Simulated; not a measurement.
## Dielectric response of TiO2 (110) films

Wanted: ε of rutile TiO2 (110) by finite fields on slabs, and the band edges against the vacuum where run.

Calculated with an electronic-structure code; plane-wave DFT, PBE, built-in PAW, in the first sound run; inputs show where later runs differ.

Experimental background.

For TiO2, rutile (literature experimental value), “Hydrogen related defects in titanium dioxide at the interface to palladium” (2021, arxiv:2112.05953) quotes earlier work: band gap 3.05 eV [Literature gap; measurement temperature and type of gap (optical or fundamental) not …].

**1. Starting point**

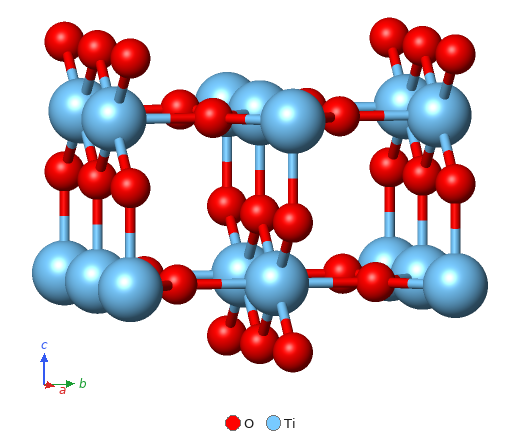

The starting structure, seen from the side, with the c axis up (oxygen red, titanium blue). 2×1×1 cells are drawn. Some periodic images of atoms are drawn too.

The cell holds 12 atoms: 8 O and 4 Ti. Cell: a = 2.959 Å, b = 6.497 Å, c = 23.782 Å, α = 90.0°, β = 90.0°, γ = 90.0°. It derives from TiO2 (rutile TiO2). Vacuum lies along c.

**2. Relaxing the slab, 12 atoms, units 2**

The structure is relaxed first, because levels and dipoles at a surface follow the positions of the outer atoms.

The input, input.yaml:

```yaml
crystal:
  lattice:
    - [2.959, 0.0, 0.0]
    - [0.0, 6.49689711, 0.0]
    - [0.0, 0.0, 23.7822384239]
  atoms:
    - { symbol: O, position: [0.0, 0.5, 0.3784336798] }
    - { symbol: Ti, position: [0.0, 0.0, 0.4317043145] }
    - { symbol: Ti, position: [0.5, 0.5, 0.4317043145] }
    - { symbol: O, position: [0.5, 0.805, 0.4317043145] }
    - { symbol: O, position: [0.5, 0.195, 0.4317043145] }
    - { symbol: O, position: [0.0, 0.5, 0.4849749492] }
    - { symbol: O, position: [0.0, 0.0, 0.5150250508] }
    - { symbol: Ti, position: [0.0, 0.5, 0.5682956855] }
    - { symbol: Ti, position: [0.5, 0.0, 0.5682956855] }
    - { symbol: O, position: [0.5, 0.305, 0.5682956855] }
    - { symbol: O, position: [0.5, 0.695, 0.5682956855] }
    - { symbol: O, position: [0.0, 0.0, 0.6215663202] }
kpoints:
  mp_grid: { grid: [10, 4, 1] }
hamiltonian:
  xc: pbe
scf:
  occupations: { method: fixed }
  convergence: { dr2_threshold: 1.0e-09 }
efield:
  axis: 3
  dipole_correction: true
  ramp_position: 0.97
  ramp_width: 0.06
relax:
  f_tol: 0.003
  max_steps: 100
output:
  eigenvalues: true
  write_potential: true
  write_density: true
  volumetric_format: npy
```

On the command line:

```sh
> dft run input.yaml --threads 4 --pin off --max-ram 8192MiB --backend cpu --events-out ev --progress --plain --runs-dir out
```

Numbers of over 12 decimals in the logs are rounded to 6 here.

The program printed:

```text
Engine: dft, aarch64-unknown-linux-gnu
Pseudopotentials: kind: paw
Pseudopotential: O, paw, valence charge 6, recommended cutoff 420 eV (normal), O.paw
Pseudopotential: Ti, paw, valence charge 12, recommended cutoff 420 eV (normal), Ti.paw
Functional definition: PBE
  parameter kappa = 0.804
  parameter beta = 0.066725
  exchange = pbe_x(kappa = kappa, mu = beta*pi^2/3)
  correlation = pbe_c(beta = beta)
Crystal: 12 atoms, lattice volume = 457.197 Å³
Basis set: ecut = 420 eV, 8859 PW (Γ), exchange–correlation on 40×90×320 points (8 copies of the dense FFT grid, shifted against one another)
Bands: 60, of which v1, the nominal top of the filled ones, is band 48 counted from 1 (47 counted from 0)
Symmetry: 4 space group operations
k-points: 18 of 40
Non-local potential: O, projectors of the file, l = 0: 2, l = 1: 2, l = 2: 1
Non-local potential: Ti, projectors of the file, l = 0: 3, l = 1: 2, l = 2: 3, l = 3: 1
PAW form: soft (Blöchl's): semilocal exchange-correlation on the pseudo side does not see the compensation charge
PAW one-centre angular grid: O, 110 points (default); XC on 64 Gauss nodes
PAW one-centre angular grid: Ti, 590 points (default); XC on 64 Gauss nodes
Initial density: superposition of atomic densities (neutral atoms: chi_scale 0, normalization atom), corrected by the library's trained network
Initial wavefunctions: pseudopotential atomic-orbital guess
Functional: x = pbe(κ = 0.804, μ = 0.219515), c = pbe(β = 0.066725)
SCF iter   1: F=—  HF=-14551.597246 eV  |F-HF|=—  |Δ(HF+E_count)|=         —  Δρ=3.98e-3  dr2=8.35e-2  ethr=1.77e-3  p=0.000 e·Å  D=6.44e-14 V/Å  ΔV_dip=-0.00 eV  dr2_dipole=5.18e-9  V_vac-E_F(+/−)=7.05/7.05 eV  ⟨swp⟩=4.9  Hψ=4071  notcnv=0  defer=169
efield: sawtooth ramp at fractional position 0.9700 (set: `efield.ramp_position`, or a place that a band, a saddle search or an elastic batch's reference lends), width 0.0600; the density the first Hamiltonian is built on has a dipole p = 0.000 e·Å; the dipole correction subtracts the counter field D = 6.44e-14 V/Å, which shifts the + side's vacuum level by -0.00 eV against the − side's; the planar-averaged density in the ramp window peaks in size at 2.7e-6 e/Å³
preconditioner: auto → Resta (q_TF=auto, 2.103 Å⁻¹)  ε∞=3.4  [insulator: Δε(μ)=1.597 eV  Ē_g=9.052 eV  n_scr=58 (ndim 8)  ℏωp=13.9 eV  f_vac=0.686  ε∞_Penn≈3.4  vacuum switching on, ρ_ref=5.9e-3 e/Å³]
SCF iter   2: F=—  HF=-14551.591624 eV  |F-HF|=—  |Δ(HF+E_count)|=   5.62e-3  Δρ=3.29e-3  dr2=4.88e-2  ethr=8.70e-5  p=0.000 e·Å  D=1.00e-5 V/Å  ΔV_dip=-0.00 eV  dr2_dipole=1.29e-8  V_vac-E_F(+/−)=7.05/7.05 eV  ⟨swp⟩=2.0  Hψ=1782  notcnv=0  defer=180
density mixer auto → msr1: gapped (density of states about μ 0.22 of a free-electron gas's, 58 screened modes)
SCF iter   3: F=—  HF=-14551.585515 eV  |F-HF|=—  |Δ(HF+E_count)|=   6.11e-3  Δρ=1.30e-3  dr2=7.34e-3  ethr=5.09e-5  p=0.000 e·Å  D=4.47e-7 V/Å  ΔV_dip=-0.00 eV  dr2_dipole=2.98e-10  V_vac-E_F(+/−)=7.06/7.06 eV  ⟨swp⟩=2.0  Hψ=1396  notcnv=0  defer=180
SCF iter   4: F=—  HF=-14551.585774 eV  |F-HF|=—  |Δ(HF+E_count)|=   2.60e-4  Δρ=9.50e-4  dr2=4.33e-3  ethr=7.65e-6  p=0.000 e·Å  D=2.83e-7 V/Å  ΔV_dip=-0.00 eV  dr2_dipole=4.34e-10  V_vac-E_F(+/−)=7.04/7.04 eV  ⟨swp⟩=2.3  Hψ=1497  notcnv=0  defer=180
SCF iter   5: F=—  HF=-14551.585350 eV  |F-HF|=—  |Δ(HF+E_count)|=   4.24e-4  Δρ=1.84e-4  dr2=1.42e-4  ethr=4.51e-6  p=-0.000 e·Å  D=-1.32e-6 V/Å  ΔV_dip=0.00 eV  dr2_dipole=1.93e-11  V_vac-E_F(+/−)=7.05/7.05 eV  ⟨swp⟩=2.1  Hψ=1375  notcnv=0  defer=175
SCF iter   6: F=—  HF=-14551.585381 eV  |F-HF|=—  |Δ(HF+E_count)|=   3.10e-5  Δρ=1.27e-4  dr2=7.13e-5  ethr=1.48e-7  p=-0.000 e·Å  D=-7.52e-7 V/Å  ΔV_dip=0.00 eV  dr2_dipole=3.79e-13  V_vac-E_F(+/−)=7.04/7.04 eV  ⟨swp⟩=3.1  Hψ=1680  notcnv=0  defer=116
SCF iter   7: F=—  HF=-14551.585398 eV  |F-HF|=—  |Δ(HF+E_count)|=   1.72e-5  Δρ=3.71e-5  dr2=7.39e-6  ethr=7.43e-8  p=0.000 e·Å  D=6.27e-8 V/Å  ΔV_dip=-0.00 eV  dr2_dipole=2.16e-14  V_vac-E_F(+/−)=7.04/7.04 eV  ⟨swp⟩=2.0  Hψ=1395  notcnv=0  defer=109
SCF iter   8: F=—  HF=-14551.585257 eV  |F-HF|=—  |Δ(HF+E_count)|=   1.41e-4  Δρ=1.61e-5  dr2=8.92e-7  ethr=7.70e-9  p=0.000 e·Å  D=1.58e-7 V/Å  ΔV_dip=-0.00 eV  dr2_dipole=3.85e-12  V_vac-E_F(+/−)=7.04/7.04 eV  ⟨swp⟩=2.0  Hψ=1502  notcnv=0  defer=107
SCF iter   9: F=—  HF=-14551.585258 eV  |F-HF|=—  |Δ(HF+E_count)|=   8.42e-7  Δρ=6.04e-6  dr2=1.52e-7  ethr=9.30e-10  p=-0.000 e·Å  D=-3.33e-7 V/Å  ΔV_dip=0.00 eV  dr2_dipole=1.56e-11  V_vac-E_F(+/−)=7.03/7.03 eV  ⟨swp⟩=2.0  Hψ=1452  notcnv=0  defer=107
SCF iter  10: F=—  HF=-14551.585258 eV  |F-HF|=—  |Δ(HF+E_count)|=   2.04e-7  Δρ=1.51e-6  dr2=9.56e-9  ethr=1.58e-10  p=0.000 e·Å  D=7.82e-7 V/Å  ΔV_dip=-0.00 eV  dr2_dipole=1.98e-10  V_vac-E_F(+/−)=7.03/7.03 eV  ⟨swp⟩=2.0  Hψ=1397  notcnv=0  defer=107
SCF iter  11: F=—  HF=-14551.585258 eV  |F-HF|=—  |Δ(HF+E_count)|=   8.84e-9  Δρ=2.13e-6  dr2=2.69e-8  ethr=9.96e-12  p=-0.000 e·Å  D=-2.55e-6 V/Å  ΔV_dip=0.00 eV  dr2_dipole=1.93e-9  V_vac-E_F(+/−)=7.03/7.03 eV  ⟨swp⟩=3.6  Hψ=2142  notcnv=0  defer=107
SCF iter  12: F=—  HF=-14551.585258 eV  |F-HF|=—  |Δ(HF+E_count)|=   2.37e-9  Δρ=1.00e-6  dr2=6.09e-9  ethr=9.96e-12  p=0.000 e·Å  D=9.72e-7 V/Å  ΔV_dip=-0.00 eV  dr2_dipole=3.11e-10  V_vac-E_F(+/−)=7.03/7.03 eV  ⟨swp⟩=2.0  Hψ=1441  notcnv=0  defer=107
SCF iter  13: F=-14551.585258 eV  HF=-14551.585258 eV  |F-HF|=3.09e-11  |Δ(HF+E_count)|=  6.57e-10  Δρ=2.15e-7  dr2=2.29e-10  ethr=1.04e-12  p=-0.000 e·Å  D=-6.74e-8 V/Å  ΔV_dip=0.00 eV  dr2_dipole=8.22e-13  V_vac-E_F(+/−)=7.03/7.03 eV  ⟨swp⟩=17.2  Hψ=7798  notcnv=0
SCF 1 converged in 13 iterations: F = -14551.585258 eV  dr2 = 2.29e-10
  greatest PAW one-centre occupation: 0.999 electrons in one spin orbital (limit 2), on the Ti atom at site 8 (counted from 0), in its partial waves of l = 0
relax step   1: F+E_penalty+E_count = -14551.58525828 eV  Δ(F+E_penalty+E_count) = +0.000e0 eV  max|allowed force component| = 4.124e0 eV/Å  Δτ_max = 0.0000 Å  (13 SCF iters, accepted)
Initial density: handed on by an earlier stage of this run
Initial wavefunctions: those handed on with the density
iter 1 solved again at ethr=7.89e-4 eV; its pass at ethr=3.10e-3 eV (dr2=7.57e-1 eV) is discarded
SCF iter   1: F=—  HF=-14553.230624 eV  |F-HF|=—  |Δ(HF+E_count)|=         —  Δρ=1.22e-2  dr2=7.57e-1  ethr=7.89e-4  p=-0.000 e·Å  D=-6.74e-8 V/Å  ΔV_dip=0.00 eV  dr2_dipole=8.11e-13  V_vac-E_F(+/−)=7.34/7.34 eV  ⟨swp⟩=1.0  Hψ=4312  notcnv=0  defer=110
[...]
relax step   6: F+E_penalty+E_count = -14553.99413057 eV  Δ(F+E_penalty+E_count) = -7.193e-3 eV  max|allowed force component| = 4.492e-2 eV/Å  Δτ_max = 0.0240 Å  (11 SCF iters, accepted)
[...]
relax step   7: F+E_penalty+E_count = -14553.99436839 eV  Δ(F+E_penalty+E_count) = -2.378e-4 eV  max|allowed force component| = 9.645e-3 eV/Å  Δτ_max = 0.0053 Å  (9 SCF iters, accepted)
SCF iter   1: F=—  HF=-14553.994510 eV  |F-HF|=—  |Δ(HF+E_count)|=         —  Δρ=7.33e-5  dr2=2.78e-5  ethr=1.73e-7  p=0.000 e·Å  D=1.39e-7 V/Å  ΔV_dip=-0.00 eV  dr2_dipole=4.94e-13  V_vac-E_F(+/−)=7.47/7.47 eV  ⟨swp⟩=2.1  Hψ=1950  notcnv=0  defer=57
efield: sawtooth ramp at fractional position 0.9700 (set: `efield.ramp_position`, or a place that a band, a saddle search or an elastic batch's reference lends), width 0.0600; the density the first Hamiltonian is built on has a dipole p = 0.000 e·Å; the dipole correction subtracts the counter field D = 1.39e-7 V/Å, which shifts the + side's vacuum level by -0.00 eV against the − side's; the planar-averaged density in the ramp window peaks in size at 5.3e-6 e/Å³
preconditioner: auto → Resta (q_TF=auto, 2.103 Å⁻¹)  ε∞=3.1  [insulator: Δε(μ)=2.382 eV  Ē_g=9.551 eV  n_scr=58 (ndim 8)  ℏωp=13.9 eV  f_vac=0.683  ε∞_Penn≈3.1  vacuum switching on, ρ_ref=6.6e-3 e/Å³]
SCF iter   2: F=—  HF=-14553.994511 eV  |F-HF|=—  |Δ(HF+E_count)|=   7.45e-7  Δρ=4.55e-5  dr2=8.54e-6  ethr=2.90e-8  p=0.000 e·Å  D=4.12e-8 V/Å  ΔV_dip=-0.00 eV  dr2_dipole=5.75e-14  V_vac-E_F(+/−)=7.47/7.47 eV  ⟨swp⟩=2.1  Hψ=1660  notcnv=0  defer=64  κ⁻¹=1.0e0(r=1)
density mixer auto → broyden: gapped, where msr1 would fit the directions that read negative (density of states about μ 0.03 of a free-electron gas's, 58 screened modes)
SCF iter   3: F=—  HF=-14553.994380 eV  |F-HF|=—  |Δ(HF+E_count)|=   1.31e-4  Δρ=2.39e-5  dr2=2.30e-6  ethr=8.90e-9  p=0.000 e·Å  D=6.46e-8 V/Å  ΔV_dip=-0.00 eV  dr2_dipole=4.72e-14  V_vac-E_F(+/−)=7.47/7.47 eV  ⟨swp⟩=2.0  Hψ=1462  notcnv=0  defer=64  κ⁻¹=6.6e-2(r=2)
SCF iter   4: F=—  HF=-14553.994380 eV  |F-HF|=—  |Δ(HF+E_count)|=   2.01e-7  Δρ=9.39e-6  dr2=2.34e-7  ethr=2.39e-9  p=0.000 e·Å  D=3.14e-8 V/Å  ΔV_dip=-0.00 eV  dr2_dipole=2.35e-17  V_vac-E_F(+/−)=7.47/7.47 eV  ⟨swp⟩=2.0  Hψ=1397  notcnv=0  defer=64  κ⁻¹=1.5e-2(r=3)
SCF iter   5: F=—  HF=-14553.994380 eV  |F-HF|=—  |Δ(HF+E_count)|=   9.07e-9  Δρ=3.59e-6  dr2=3.07e-8  ethr=2.44e-10  p=0.000 e·Å  D=2.42e-8 V/Å  ΔV_dip=-0.00 eV  dr2_dipole=8.62e-16  V_vac-E_F(+/−)=7.47/7.47 eV  ⟨swp⟩=2.0  Hψ=1437  notcnv=0  defer=64  κ⁻¹=1.3e-3(r=4)
SCF iter   6: F=—  HF=-14553.994380 eV  |F-HF|=—  |Δ(HF+E_count)|=   7.35e-9  Δρ=1.47e-6  dr2=8.24e-9  ethr=3.20e-11  p=0.000 e·Å  D=2.71e-8 V/Å  ΔV_dip=-0.00 eV  dr2_dipole=7.35e-15  V_vac-E_F(+/−)=7.47/7.47 eV  ⟨swp⟩=2.1  Hψ=1468  notcnv=0  defer=64  κ⁻¹=3.4e-4(r=5)
SCF iter   7: F=—  HF=-14553.994380 eV  |F-HF|=—  |Δ(HF+E_count)|=   2.08e-9  Δρ=5.57e-7  dr2=1.28e-9  ethr=8.59e-12  p=0.000 e·Å  D=1.42e-8 V/Å  ΔV_dip=-0.00 eV  dr2_dipole=1.17e-13  V_vac-E_F(+/−)=7.47/7.47 eV  ⟨swp⟩=2.0  Hψ=1394  notcnv=0  defer=64  κ⁻¹=5.8e-5(r=6)
SCF iter   8: F=-14553.994380 eV  HF=-14553.994380 eV  |F-HF|=3.04e-10  |Δ(HF+E_count)|=  2.04e-10  Δρ=3.01e-7  dr2=3.20e-10  ethr=1.04e-12  p=0.000 e·Å  D=4.64e-8 V/Å  ΔV_dip=-0.00 eV  dr2_dipole=4.87e-16  V_vac-E_F(+/−)=7.47/7.47 eV  ⟨swp⟩=11.1  Hψ=6449  notcnv=0
SCF 8 converged in 8 iterations: F = -14553.994380 eV  dr2 = 3.20e-10
relax step   8: F+E_penalty+E_count = -14553.99438018 eV  Δ(F+E_penalty+E_count) = -1.179e-5 eV  max|allowed force component| = 1.144e-3 eV/Å  Δτ_max = 0.0008 Å  (8 SCF iters, accepted)
WARN: The output density's exchange-correlation potential varies sharply where the density is thin. Do not read a vacuum level from v_tot or v_xc, or from such a field of the output density. On a cell that repeats whose density bears no net charge and no dipole along the vacuum's axis use v_es (v_loc + v_h of the components); under efield.dipole_correction with no amplitude use v_es + v_field, which holds any externa [...]
SCF converged after 8 iterations
Stability not checked: this state was not tested for a lower state beside it, because the mixer in use, unlike msr1, does not test its closes by its own steps (another_mixer; see scf.mixing.algorithm and scf.lower_state_search)
Free energy (F): -14553.994380 eV
Harris-Foulkes:  -14553.994380 eV  (|F-HF|=3.04e-10)
Internal energy: -14553.994380 eV  (E = F + TS)
E sigma→0 (E₀):  -14553.994380 eV
Fermi energy:    -2.965536 eV
Dipole field:    D = 0.000000 V/Å  (p = 0.000000 e·Å, saw-weighted, corrected)
Work function:   Φ+ = 7.4719 eV   Φ− = 7.4719 eV
Levels:          The Fermi level and band energies are counted from a zero that moves with the ramp; work functions are not
--- Per-component energies (eV) ---
  E_band       = -1898.002479
  E_kinetic    = 2486.753152
  E_local      = -97882.291024  (includes V_loc(G=0)·N_el)
  E_nonlocal   = 395.644990
  E_hartree    = 47649.304652
  E_xc         = -982.311446
  E_vxc        = -1243.512296  (∫ρ·V_xc dr)
  E_paw        = -5444.750266  (= ΣΔE_a)
  E_vpaw       = -953.229214  (= ΣTr[D̂ρ^β])
  E_aug_tail   = 0.020107  (compensation charges beyond the density's cutoff)
  E_efield     = 0.000000  (sawtooth field / dipole correction)
  E_vefield    = -0.000000  (∫n·V_field dr)
  E_ewald      = 39223.635456
  E_smearing   = -0.000000  (= −TS)
  E_closure    = -0.000000  (closes the sum)
  Σ components = -14553.994380   (vs F -14553.994380, Δ=0.00e0)
--- Forces (eV/Å), atoms counted from 1 ---
  atom   1  O      0.00000000     0.00000000     0.00024262
  atom   2  Ti    -0.00000000     0.00000000    -0.00010714
  atom   3  Ti    -0.00000000     0.00000000    -0.00043396
  atom   4  O      0.00000000     0.00114355     0.00024172
  atom   5  O     -0.00000000    -0.00114355     0.00024172
  atom   6  O      0.00000000     0.00000000     0.00029133
  atom   7  O     -0.00000000     0.00000000    -0.00028759
  atom   8  Ti     0.00000000     0.00000000     0.00010592
  atom   9  Ti     0.00000000     0.00000000     0.00043023
  atom  10  O      0.00000000     0.00114184    -0.00024148
  atom  11  O     -0.00000000    -0.00114184    -0.00024148
  atom  12  O     -0.00000000     0.00000000    -0.00024164
  max |Σ_I F_I| component: 2.50e-7 eV/Å
--- Band table (eV; the first three rows and the last of 18) ---
  k-point 0: bands = [... 44 lower, -3.6875, -3.6283, -3.2871, -2.9655, -0.5843, -0.5823, 0.0822, 0.0978, ... 8 higher]
  k-point 1: bands = [... 44 lower, -4.0544, -3.8187, -3.6479, -3.1314, -0.2849, -0.2848, 0.1506, 0.1677, ... 8 higher]
  k-point 2: bands = [... 44 lower, -4.0479, -4.0479, -3.5870, -3.5870, -0.0536, -0.0536, 0.2120, 0.2120, ... 8 higher]
  k-point 17: bands = [... 44 lower, -4.0374, -4.0374, -3.6215, -3.6215, -0.3433, -0.3433, 0.4932, 0.4932, ... 8 higher]
--- Relaxed structure (8 steps of the walk, 8 accepted, 0 SCFs on fresh bases) ---
  F+E_penalty+E_count = -14553.99438018 eV   max|allowed force component| = 1.144e-3 eV/Å
  atoms:
    - { symbol: O, position: [-7.619627865538472e-18, 0.500000, 0.372741] }
    - { symbol: Ti, position: [1.5334507247760998e-17, 0, 0.443161] }
    - { symbol: Ti, position: [0.500000, 0.500000, 0.417293] }
    - { symbol: O, position: [0.500000, 0.809523, 0.426256] }
    - { symbol: O, position: [0.500000, 0.190477, 0.426256] }
    - { symbol: O, position: [-3.735969577082022e-18, 0.500000, 0.482184] }
    - { symbol: O, position: [3.7359629742225605e-18, 0, 0.517816] }
    - { symbol: Ti, position: [-1.533451050004512e-17, 0.500000, 0.556839] }
    - { symbol: Ti, position: [0.500000, 0, 0.582707] }
    - { symbol: O, position: [0.500000, 0.309523, 0.573744] }
    - { symbol: O, position: [0.500000, 0.690477, 0.573744] }
    - { symbol: O, position: [7.6196303693174e-18, 0, 0.627259] }
```

It took 2.1 min on 4 threads of Arm Neoverse V1, shared host; peak memory 1.1 GiB.

The steps of the relaxation:

```csv
step,energy less that of the first step (eV),largest force component (eV/Å)
1,0.0000,4.1242
2,-1.4984,3.1206
3,-1.9995,3.7218
4,-2.3487,0.7934
5,-2.4017,0.2772
6,-2.4089,0.0449
7,-2.4091,0.0096
8,-2.4091,0.0011
```

Forces are held to the 4 operations that the run works with; a distortion that breaks them can't arise in this run.

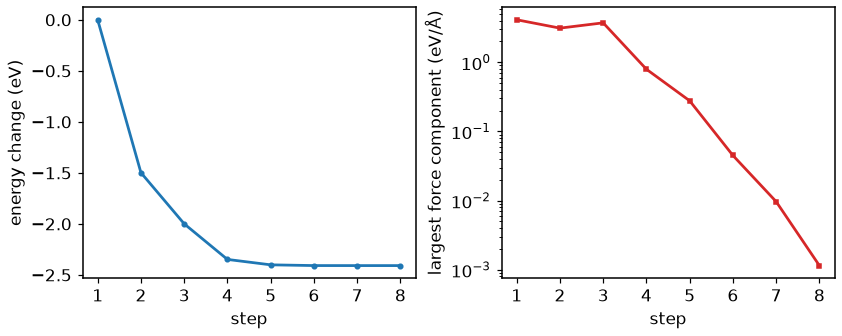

Energy and largest force along the relaxation.

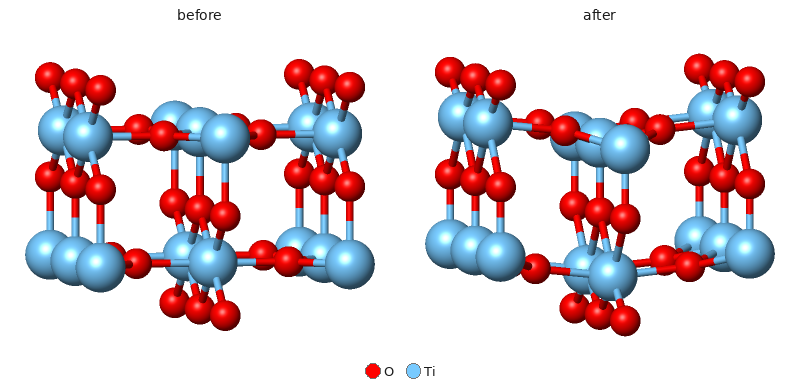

Before and after, at one scale.

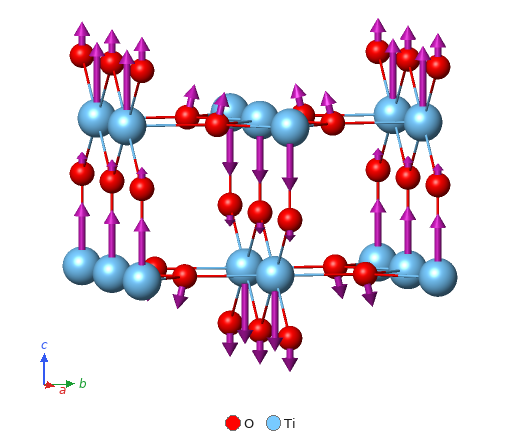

Displacements in the relaxation, exaggerated; the longest in the cell stands for 0.34 Å. 2×1×1 cells are drawn. Some periodic images of atoms are drawn too.

The atoms that moved most (Å):

```csv
atom,dx,dy,dz,length
Ti9,0.000,0.000,0.343,0.343
Ti3,0.000,0.000,-0.343,0.343
Ti8,0.000,0.000,-0.272,0.272
Ti2,0.000,0.000,0.272,0.272
O12,0.000,0.000,0.135,0.135
O1,0.000,0.000,-0.135,0.135
O11,0.000,-0.029,0.130,0.133
O10,0.000,0.029,0.130,0.133
```

This step gave:

| Quantity | Value |
| --- | --- |
| gap on the k-mesh | 2.381 eV |
| dipole along the normal | 1.67e-7 e·Å |
| ionisation energy, upper face | 7.472 eV |
| electron affinity, upper face | 5.091 eV |

Running mean over 3.248 Å of the planar mean; the ramp of the sawtooth is left out. The electron's electrostatic potential energy less the highest filled level by z:

```csv
z (Å),electron's electrostatic potential energy less the highest filled level (eV)
3,7.47
4,7.47
5,7.47
6,7.46
7,7.05
8,4.78
9,-0.642
10,-3.36
11,-3.65
12,-3.18
13,-3.63
14,-3.01
15,0.469
16,5.47
17,7.27
18,7.47
19,7.47
20,7.47
```

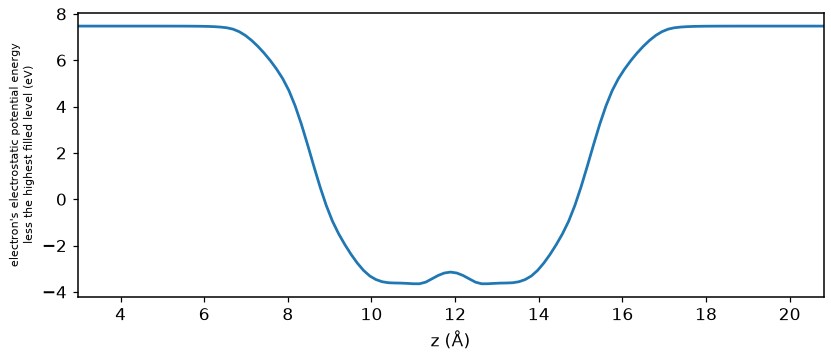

Electron's electrostatic potential energy less the highest filled level against z.

The relaxation took 8 steps and lowered the energy by 2.4 eV; the largest force on the free atoms ends at 0.0011 eV/Å.

The gap is 2.38 eV, with the valence edge 7.47 eV and the conduction edge 5.09 eV under the upper vacuum level.

(Continued in part 2 of 6.)

[Logs are printed without paths, hosts, clocks, repeated set-up lines and the standing remarks that a program may print on its own settings, such as how far it seeks lower states.]

[Hosts, paths, dates, database ids (printed as entryN), source tags and the programs' standing remarks are cut or masked in the printed files.]

[Maps of the electrostatic potential energy from the program leave out the sawtooth potential of an applied field or a dipole correction, so their vacuum need not be flat; planar profiles and work functions include it.]
